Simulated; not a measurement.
# Br_i in LaBr₃ by PBEsol and r²SCAN

A Br interstitial, placed in a void with 4 neighbours (Br_i) in LaBr₃ (P6₃/m), in a supercell of 72 atoms, run with PBEsol and with r²SCAN, both on PBEsol geometries, the first with 2 × 2 × 2 k-points, the second with 1 × 1 × 1 k-points. Chemical potentials are those of the pure elements in each functional. For Br this is the Br-rich limit, where the defect costs the least; other conditions shift all charge states alike. Each panel has its own valence edge at zero. The table lists the levels that lie inside the gap in both.

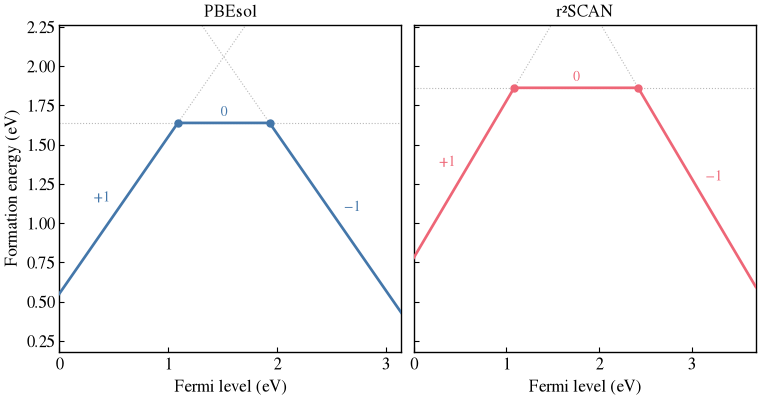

| level above the valence edge (eV) | PBEsol | r²SCAN |
| --- | --- | --- |
| ε(+1/0) | 1.09 | 1.08 |
| ε(0/−1) | 1.93 | 2.42 |
| gap | 3.14 | 3.69 |

The gap opens from 3.14 eV in PBEsol to 3.69 eV in r²SCAN. Through the gap the lowest state goes +1 → 0 → −1 in both. Of the levels inside both gaps, counted from each one's valence edge, ε(0/−1) moves the most, up by 0.49 eV. Under these conditions the neutral defect costs 1.64 eV in PBEsol and 1.86 eV in r²SCAN. The k-points differ too, so differences of a tenth of an eV needn't come from the functional. Charge states from +1 to −1 were run. Only this site was run; in some charge states another one may be lower. Dotted lines continue the other charge states. The host's structure is taken as given; whether LaBr₃ has it at room conditions isn't tested.

Unless a measurement is named, the values are calculated.

Wall times in the study that this comes from, which may hold more runs than are used here, all on 8 threads of Arm Neoverse V1, shared host:

| run | level | formula | atoms | charge | k-mesh | cutoff | runs | wall time |
| --- | --- | --- | --- | --- | --- | --- | --- | --- |
| relaxation of atoms | PBEsol | La18Br55 | 73 | -1 to +1 | 1×1×1 | 420 eV | 2 | 3.8 to 6 min each |
| relaxation of atoms | PBEsol, spin-polarised | La18Br55 | 73 | 0 | 1×1×1 | 420 eV | 1 | 11 min |
| relaxation of atoms | PBEsol | LaBr3 | 24 | 0 | 1×1×3 | 420 eV | 1 | 16 s |
| SCF and bands | PBEsol | LaBr3 | 8 | 0 | 4×4×6 | 420 eV | 2 | 10 to 11 s each |
| SCF, from a saved state | PBEsol | La18Br55 | 73 | -1 to +1 | 2×2×2 | 420 eV | 2 | 3.2 to 3.3 min each |
| SCF, from a saved state | PBEsol, spin-polarised | La18Br55 | 73 | 0 | 2×2×2 | 420 eV | 2 | 12 to 14 min each |
| SCF and fields at the nuclei, from a saved state | PBEsol, spin-polarised | La18Br55 | 73 | 0 | 2×2×2 | 420 eV | 1 | 6.2 min |
| SCF | PBEsol | LaBr3 | 24 | 0 | 2×2×6 | 420 eV | 1 | 24 s |
| place-levels (post-processing) | PBEsol | La18Br55 | 73 | 0 | – | – | 1 | 0.4 s |
| SCF | r2SCAN | La18Br55 | 73 | -1 to +1 | 1×1×1 | 500 eV | 2 | 2.2 to 2.7 min each |
| SCF | r2SCAN, spin-polarised | La18Br55 | 73 | 0 | 1×1×1 | 500 eV | 1 | 5.1 min |
| SCF | r2SCAN | LaBr3 | 72 | 0 | 1×1×1 | 500 eV | 1 | 71 s |
| SCF and bands | r2SCAN | LaBr3 | 8 | 0 | 4×4×6 | 500 eV | 1 | 18 s |
| place-levels (post-processing) | r2SCAN | La18Br55 | 73 | 0 | – | – | 1 | 0.25 s |

Each time is that of one step. Some steps read the files of earlier runs, which need not all be listed here.
